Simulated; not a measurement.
# How the atoms of LaAgSb₂ vibrate

LaAgSb₂, tetragonal, space group P4/nmm (No. 129); a = 4.384 Å and c = 10.621 Å. The arrows show how the atoms move in one of the vibrations at the zone centre; half a period later all arrows turn round. Modes computed with PBEsol by linear response (a plane-wave cutoff of 420 eV and 10 × 10 × 4 k-points), at the computed lattice constants.

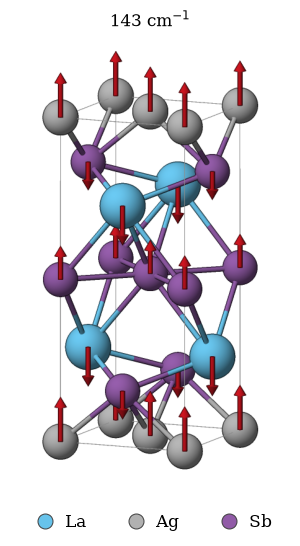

The mode at 143 cm⁻¹: Sb has 35 % of the kinetic energy.

The run (DFPT phonons, PBEsol, LaAgSb2, 8 atoms, k-mesh 10×10×4, cutoff 420 eV) took 15 s on 1 × NVIDIA GB200 (shared by up to 2 runs) with 16 threads of Arm Neoverse V2, shared host.
